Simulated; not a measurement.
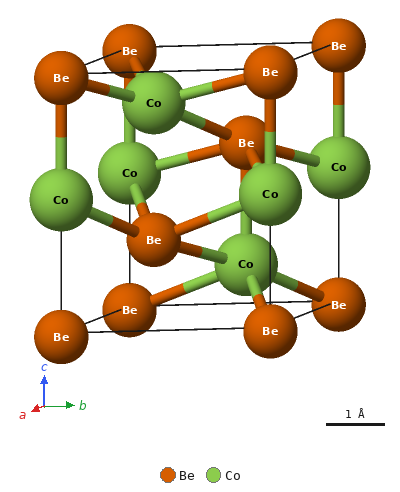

Fig. 1: The input geometry (ball-and-stick view of the cell 3 times as large as that of the calculation, set on its symmetry axes, seen slightly off an axis). An atom can appear more than once, as a periodic image.

## Single-point calculation, with input and output: BeCo

System: BeCo (2 atoms in the cell).
Method: DFT, PBE, plane waves, PAW, spin-polarised.

The structure derives from an entry of the Crystallography Open Database.

Input:
```yaml
crystal:
  lattice:
    - [2.606, 0.0, 0.0]
    - [0.0, 2.606, 0.0]
    - [0.0, 0.0, 2.606]
  atoms:
    - { symbol: Be, position: [-0.015, -0.015, -0.015] }
    - { symbol: Co, position: [0.515, 0.515, 0.515], spin: 2.0 }
magnetization:
  spin_polarized: true
kpoints:
  mp_grid: { grid: [11, 11, 11] }
scf:
  occupations: { method: methfessel_paxton, width: 0.15 }
  lower_state_search: "off"
hamiltonian:
  xc: pbe
  pseudopotentials: { kind: paw }
output:
  forces: true
  stress: true
  eigenvalues: true
  efg: { contact_densities: true }
  populations: true
  write_density: true
  write_potential: true
  elf: true
  volumetric_format: npy
basis:
  ecutwfc: "200 eV"
```

Launched with:
```bash
dft run input.yaml --threads 1 --pin off --max-ram 3072MiB --backend cpu --events-out ev --progress --plain --runs-dir out
```

Output:
```
Warning: basis.ecutwfc = 200 eV is below the records' recommended 420 eV, and the density's cutoff is lower with it unless basis.ecutrho_ratio is high enough to keep the records' density cutoff: compare with a run at a higher cutoff
Engine: dft, aarch64-unknown-linux-gnu
Pseudopotentials: kind: paw
Pseudopotential: Be, paw, valence charge 2, recommended cutoff 420 eV (normal), Be.paw
Pseudopotential: Co, paw, valence charge 17, recommended cutoff 420 eV (normal), Co.paw
Functional definition: PBE
  parameter kappa = 0.804
  parameter beta = 0.06672455060314922
  exchange = pbe_x(kappa = kappa, mu = beta*pi^2/3)
  correlation = pbe_c(beta = beta)
Crystal: 2 atoms, lattice volume = 17.698 Å³
Basis set: ecut = 200 eV, 123 PW (Γ), exchange–correlation on 30×30×30 points (8 copies of the dense FFT grid, shifted against one another)
Bands: 15, of which v1, the nominal top of the filled ones, is band 10 counted from 1 (9 counted from 0)
Symmetry: 6 space group operations
Space group: R3m (ITA 160), of the structure as read, at distance tolerance 2.6e-5 Å
Magnetic group: BNS 160.65 (UNI 1295), of the structure as read, at distance tolerance 2.6e-5 Å
k-points: 146 of 1331 (time reversal used)
Non-local potential: Be, projectors of the file, l = 0: 2, l = 1: 2, l = 2: 1
Non-local potential: Co, projectors of the file, l = 0: 3, l = 1: 2, l = 2: 3, l = 3: 1
PAW form: soft (Blöchl's): semilocal exchange-correlation on the pseudo side does not see the compensation charge
PAW one-centre angular grid: Be, 110 points (default); XC on 64 Gauss nodes
PAW one-centre angular grid: Co, 590 points (default); XC on 64 Gauss nodes
Initial density: superposition of atomic densities (chi_scale 0.1, normalization cell)
Starting moments: Σ|m| = 2 μB on 1 of 2 sites
Initial wavefunctions: pseudopotential atomic-orbital guess
Functional: x = pbe(κ = 0.804, μ = 0.2195149727645171), c = pbe(β = 0.06672455060314922)
SCF iter   1: F=—  HF=-5200.774211 eV  |F-HF|=—  |Δ(HF+E_count)|=         —  Δρ=2.63e-1 (↑2.63e-1 ↓1.40e-1)  dr2=1.18e1  dr2_m=8.04e-1  M=1.173 μB ∫|m|=1.343 μB  β_m=0.30  ethr=3.10e-3  ⟨swp⟩=4.5  Hψ=19492  notcnv=0
preconditioner: auto → none  [metal: Δε(μ)=0.003 eV  Ē_g=11.121 eV  σ=0.150 eV  W_gap=0.02  n_scr=6 (ndim 8)  ℏωp=29.3 eV  f_vac=0.000  D(μ)=2.79/eV (n_scr^D=32)  sad-step TF]
SCF iter   2: F=—  HF=-5196.932445 eV  |F-HF|=—  |Δ(HF+E_count)|=    3.84e0  S|Δr|=    0.00e0  Δρ=1.25e-1 (↑7.58e-2 ↓1.25e-1)  dr2=1.70e0  dr2_m=1.40e0  M=0.682 μB ∫|m|=0.951 μB  β_m=0.30  ethr=3.10e-3  ⟨swp⟩=2.0  Hψ=10853  notcnv=0  defer=245
SCF iter   3: F=—  HF=-5197.180306 eV  |F-HF|=—  |Δ(HF+E_count)|=   2.48e-1  S|Δr|=    0.00e0  Δρ=1.05e-1 (↑5.31e-2 ↓1.05e-1)  dr2=1.26e0  dr2_m=8.56e-1  M=0.628 μB ∫|m|=0.881 μB  β_m=0.30  ethr=3.10e-3  ⟨swp⟩=1.3  Hψ=6618  notcnv=0  defer=245
SCF iter   4: F=—  HF=-5197.308217 eV  |F-HF|=—  |Δ(HF+E_count)|=   1.28e-1  S|Δr|=    0.00e0  Δρ=5.85e-2 (↑5.85e-2 ↓4.40e-2)  dr2=3.57e-2  dr2_m=4.20e-1  M=0.642 μB ∫|m|=0.887 μB  β_m=0.30  ethr=3.10e-3  ⟨swp⟩=2.1  Hψ=8082  notcnv=0  defer=258
SCF iter   5: F=—  HF=-5197.325910 eV  |F-HF|=—  |Δ(HF+E_count)|=   1.77e-2  S|Δr|=    0.00e0  Δρ=4.33e-2 (↑3.52e-2 ↓4.33e-2)  dr2=1.52e-2  dr2_m=2.48e-1  M=0.628 μB ∫|m|=0.851 μB  β_m=0.30  ethr=1.88e-4  ⟨swp⟩=1.4  Hψ=6802  notcnv=0  defer=269
SCF iter   6: F=—  HF=-5197.333888 eV  |F-HF|=—  |Δ(HF+E_count)|=   7.98e-3  S|Δr|=    0.00e0  Δρ=3.20e-2 (↑3.20e-2 ↓2.82e-2)  dr2=2.02e-3  dr2_m=1.47e-1  M=0.616 μB ∫|m|=0.827 μB  β_m=0.30  ethr=7.99e-5  ⟨swp⟩=1.2  Hψ=4315  notcnv=0  defer=267
SCF iter   7: F=—  HF=-5197.344264 eV  |F-HF|=—  |Δ(HF+E_count)|=   1.04e-2  S|Δr|=    0.00e0  Δρ=2.63e-2 (↑2.48e-2 ↓2.63e-2)  dr2=3.68e-4  dr2_m=1.06e-1  M=0.581 μB ∫|m|=0.789 μB  β_m=0.30  ethr=1.06e-5  ⟨swp⟩=1.8  Hψ=5449  notcnv=0  defer=266
SCF iter   8: F=—  HF=-5197.351233 eV  |F-HF|=—  |Δ(HF+E_count)|=   6.97e-3  S|Δr|=    0.00e0  Δρ=2.16e-2 (↑2.16e-2 ↓2.05e-2)  dr2=1.84e-4  dr2_m=7.18e-2  M=0.560 μB ∫|m|=0.763 μB  β_m=0.30  ethr=1.93e-6  ⟨swp⟩=1.5  Hψ=5284  notcnv=0  defer=266
Mixer restart at iter 8: flushing history
spin-set hold released at iteration 8 (site moments contracting): the magnetisation degrees of freedom join the quasi-Newton model from the next iteration; the mixer history was flushed
SCF iter   9: F=—  HF=-5197.355942 eV  |F-HF|=—  |Δ(HF+E_count)|=   4.71e-3  S|Δr|=    0.00e0  Δρ=1.87e-2 (↑1.71e-2 ↓1.87e-2)  dr2=3.62e-4  dr2_m=5.20e-2  M=0.537 μB ∫|m|=0.736 μB  β_m=0.43  ethr=9.70e-7  ⟨swp⟩=1.5  Hψ=5317  notcnv=0  defer=266
SCF iter  10: F=—  HF=-5197.379634 eV  |F-HF|=—  |Δ(HF+E_count)|=   2.37e-2  S|Δr|=    0.00e0  Δρ=1.80e-2 (↑1.80e-2 ↓1.37e-2)  dr2=1.23e-1  dr2_m=7.74e-4  M=0.526 μB ∫|m|=0.686 μB  β_m=0.39  ethr=9.70e-7  ⟨swp⟩=2.7  Hψ=7927  notcnv=0  defer=266
SCF iter  11: F=—  HF=-5197.364039 eV  |F-HF|=—  |Δ(HF+E_count)|=   1.56e-2  S|Δr|=    0.00e0  Δρ=4.09e-3 (↑3.27e-3 ↓4.09e-3)  dr2=1.14e-4  dr2_m=2.18e-3  M=0.493 μB ∫|m|=0.638 μB  β_m=0.51  ethr=9.70e-7  ⟨swp⟩=2.2  Hψ=9331  notcnv=0  defer=265
SCF iter  12: F=—  HF=-5197.364675 eV  |F-HF|=—  |Δ(HF+E_count)|=   6.35e-4  S|Δr|=    0.00e0  Δρ=8.49e-4 (↑4.52e-4 ↓8.49e-4)  dr2=3.52e-5  dr2_m=6.31e-5  M=0.502 μB ∫|m|=0.651 μB  β_m=0.76  ethr=5.99e-7  ⟨swp⟩=1.5  Hψ=5854  notcnv=0  defer=264
SCF iter  13: F=—  HF=-5197.364757 eV  |F-HF|=—  |Δ(HF+E_count)|=   8.19e-5  S|Δr|=    0.00e0  Δρ=2.71e-4 (↑2.71e-4 ↓1.68e-4)  dr2=4.72e-6  dr2_m=6.10e-6  M=0.503 μB ∫|m|=0.643 μB  β_m=0.80  ethr=1.85e-7  ⟨swp⟩=2.0  Hψ=5518  notcnv=0  defer=264
SCF iter  14: F=—  HF=-5197.364761 eV  |F-HF|=—  |Δ(HF+E_count)|=   4.87e-6  S|Δr|=    0.00e0  Δρ=4.83e-5 (↑4.83e-5 ↓3.96e-5)  dr2=7.23e-7  dr2_m=3.64e-8  M=0.503 μB ∫|m|=0.641 μB  β_m=0.90  ethr=2.49e-8  ⟨swp⟩=2.1  Hψ=5424  notcnv=0  defer=264
iter 15 did not close the SCF: its close was put off for a magnetic moment that had not settled (scf_convergence_deferred on its scf_iter line)
SCF iter  15: F=-5197.364761 eV  HF=-5197.364761 eV  |F-HF|=6.78e-9  |Δ(HF+E_count)|=   3.88e-9  S|Δr|=    0.00e0  Δρ=1.14e-5 (↑4.52e-6 ↓1.14e-5)  dr2=9.96e-9  dr2_m=2.77e-9  M=0.503 μB ∫|m|=0.641 μB  β_m=0.74  ethr=5.26e-10  ⟨swp⟩=8.4  Hψ=23118  notcnv=0
SCF iter  16: F=-5197.364761 eV  HF=-5197.364761 eV  |F-HF|=5.37e-11  |Δ(HF+E_count)|=   3.38e-9  S|Δr|=    0.00e0  Δρ=1.09e-6 (↑1.09e-6 ↓8.90e-7)  dr2=1.33e-10  dr2_m=1.19e-10  M=0.503 μB ∫|m|=0.641 μB  ethr=5.24e-11  ⟨swp⟩=4.0  Hψ=16856  notcnv=0
SCF 1 converged in 16 iterations: F = -5197.364761 eV  dr2 = 1.33e-10
  greatest PAW one-centre occupation: 1.046 electrons in one spin orbital (limit 2), on the Co atom at site 1 (counted from 0), in its partial waves of l = 1
```

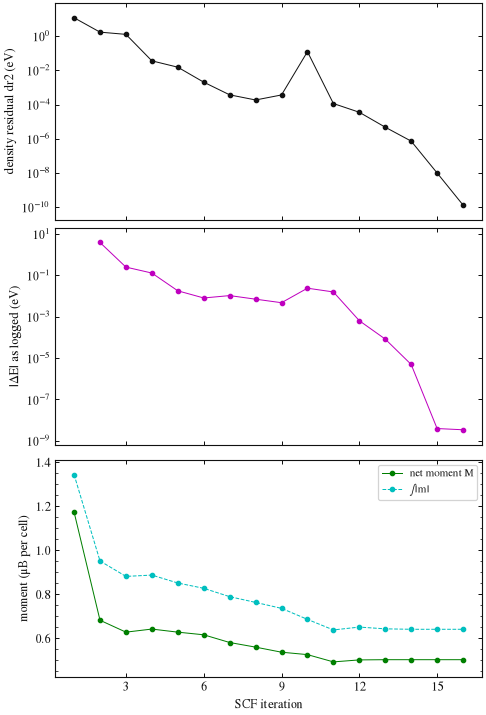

Fig. 2: Convergence of the self-consistent field: density residual dr2, size of the energy change and magnetic moment against the SCF iteration. The residual comes down, with one marked jump up, by a factor of about 300, at step 10. The net moment goes from 1.2 to 0.5 μB per cell.

```
this state was not tested for a lower state beside it, because cold or Methfessel-Paxton smearing, or corrected tetrahedra, fill the levels in a way that the test cannot read (fill_not_monotonic; see scf.lower_state_search)
SCF converged after 16 iterations
Magnetization: 0.5029 μB (9.7514 up, 9.2486 down)
Absolute magnetization: 0.6406 μB (∫|ρ↑−ρ↓|, with the PAW one-centre terms)
Spin contamination: 0.0071 ħ² per cell (⟨S²⟩ above its minimum at these occupations)
Per-site moments (μB) at R_I (Å): [(-0.02878062534591796, 0.8750983189271863), (0.5517626948385971, 0.8750983189271863)]
Free energy (F): -5197.364761 eV
Harris-Foulkes:  -5197.364761 eV  (|F-HF|=5.37e-11)
Internal energy: -5197.365581 eV  (E = F + TS)
E sigma→0 (E₀):  -5197.364966 eV
Entropy (-TS):   0.000820 eV (0.410 meV/atom)
Fermi energy:    13.541165 eV
--- Per-component energies (eV) ---
  E_band       = -310.035781
  E_kinetic    = 506.962941
  E_local      = -3436.497131  (includes V_loc(G=0)·N_el)
  E_nonlocal   = 519.533226
  E_hartree    = 1473.207135
  E_xc         = -179.099596
  E_vxc        = -226.500524  (∫ρ·V_xc dr)
  E_paw        = -1635.095020  (= ΣΔE_a)
  E_vpaw       = -619.944458  (= ΣTr[D̂ρ^β])
  E_aug_tail   = -0.003321  (compensation charges beyond the density's cutoff)
  E_ewald      = -2446.373814
  E_smearing   = 0.000820  (= −TS)
  E_closure    = -0.000000  (closes the sum)
  Σ components = -5197.364761   (vs F -5197.364761, Δ=0.00e0)
--- Forces (eV/Å), atoms counted from 1 ---
  atom   1  Be     0.50834443     0.50834443     0.50834443
  atom   2  Co    -0.50836150    -0.50836150    -0.50836150
  max |Σ_I F_I| component: 1.71e-5 eV/Å
--- Stress (GPa, compression-positive) ---
      -35.750706       1.577785       1.577785
        1.577785     -35.750706       1.577785
        1.577785       1.577785     -35.750706
  P = ⅓ Tr σ = -35.7507 GPa (-357.507 kbar)
--- PAW observables at the nuclei: V_zz in 10²¹ V/m², potentials from the cell's mean, atoms counted from 1 ---
  atom   1  Be V_zz =    +0.137345   η = 0.0000   by run symmetry: allowed
            electrostatic potential = -249.526137 V   contact ρ = 239.278499 e/Å³   contact ρ_s (e/Å³): all electrons -0.101625, valence -0.110436
  atom   2  Co V_zz =    -0.214177   η = 0.0000   by run symmetry: allowed
            electrostatic potential = -3370.802671 V   contact ρ = 114705.020365 e/Å³   contact ρ_s (e/Å³): all electrons -0.823665, valence +0.384001
--- Band table (eV; the first three rows and the last of 292) ---
  k-point 0 ↑: bands = ["-82.1275", "-46.3652", "-46.3652", "-46.3452", "4.9535", "11.4253", "11.4253", "12.3183", "12.3183", "12.3267", "21.8792", "21.8857", "21.8857", "29.0648", "29.0648"]
  k-point 1 ↑: bands = ["-81.2578", "-45.9460", "-45.9331", "-45.8217", "5.1699", "11.6117", "11.8446", "13.0889", "13.1149", "13.1210", "20.9974", "22.1626", "22.1920", "29.1420", "30.2222"]
  k-point 2 ↑: bands = ["-81.2965", "-46.2517", "-45.7780", "-45.7650", "5.6547", "11.4799", "12.5386", "12.7047", "12.7120", "13.0296", "18.8528", "22.8239", "22.8547", "29.3832", "32.1364"]
  k-point 145 ↓: bands = ["-81.1816", "-45.9869", "-45.9849", "-45.4105", "10.3006", "10.3256", "10.3870", "13.5596", "13.5598", "18.6366", "19.6370", "19.7219", "22.0512", "22.3235", "22.9957"]
--- Löwdin populations: 2 sites ---
  site symbol       q [e]    m [muB]
     0     Be      0.9924    -0.0146
     1     Co     17.4812     0.5559
  spilling = 0.027708 (of n_electrons = 19.000000)
```

File v_z.tsv:
```
# z_ang	v_es[eV]	v_tot_up[eV]	v_tot_dn[eV]
# format = dft-planar-average/11
# xc	pbe
# density_cutoff_ev	800
# datasets	Be=:simpson_from_first_knot:soft	Co=:simpson_from_first_knot:soft
# lattice	2.606000000	0.000000000	0.000000000
# lattice	0.000000000	2.606000000	0.000000000
# lattice	0.000000000	0.000000000	2.606000000
# sites	2
# site	4	-0.039090000	-0.039090000	-0.039090000
# site	27	1.342090000	1.342090000	1.342090000
0.000000	6.175700e0	-4.590748e0	-4.742032e0
0.173733	7.163595e0	-3.375614e0	-3.531974e0
0.347467	8.710575e0	-1.567850e0	-1.708302e0
0.521200	9.515760e0	-1.154747e0	-1.198620e0
0.694933	8.204320e0	-3.413945e0	-3.338640e0
0.868667	5.246704e0	-7.515180e0	-7.409685e0
1.042400	2.239117e0	-1.165099e1	-1.157950e1
1.216133	1.501508e-1	-1.450808e1	-1.447200e1
1.389867	-3.648361e-1	-1.523384e1	-1.521170e1
1.563600	7.890698e-1	-1.364261e1	-1.359824e1
1.737333	3.160101e0	-1.037132e1	-1.029704e1
1.911067	5.747513e0	-6.651007e0	-6.578018e0
2.084800	7.194779e0	-4.128227e0	-4.127505e0
2.258533	7.123296e0	-3.654261e0	-3.762329e0
2.432267	6.315096e0	-4.408445e0	-4.563238e0
```

Key numbers:

```csv
quantity,value
outcome,converged
space group (tolerance 0.01 Å),R3m (160)
electrons treated,19
free energy,−5197.3648 eV
Fermi energy,13.541 eV
net moment of the cell,0.50 μB
integrated absolute moment,0.64 μB
pressure,−35.75 GPa
largest force (length of the vector),0.881 eV/Å
hardware,"1 thread of Arm Neoverse N1, 16 GiB of memory available, shared host"
wall time,17 s
peak memory,0.34 GiB
```

Remarks:

Settings chosen away from the usual ones: scf.lower_state_search = "off", basis.ecutwfc = "200 eV", scf.occupations.method = "methfessel_paxton", scf.occupations.width = 0.15. These settings are looser than, or depart from, a standard set-up, so the numbers are not reference values for this system. The program warns: the cutoff is below the recommended one; the state was not tested for a lower one.
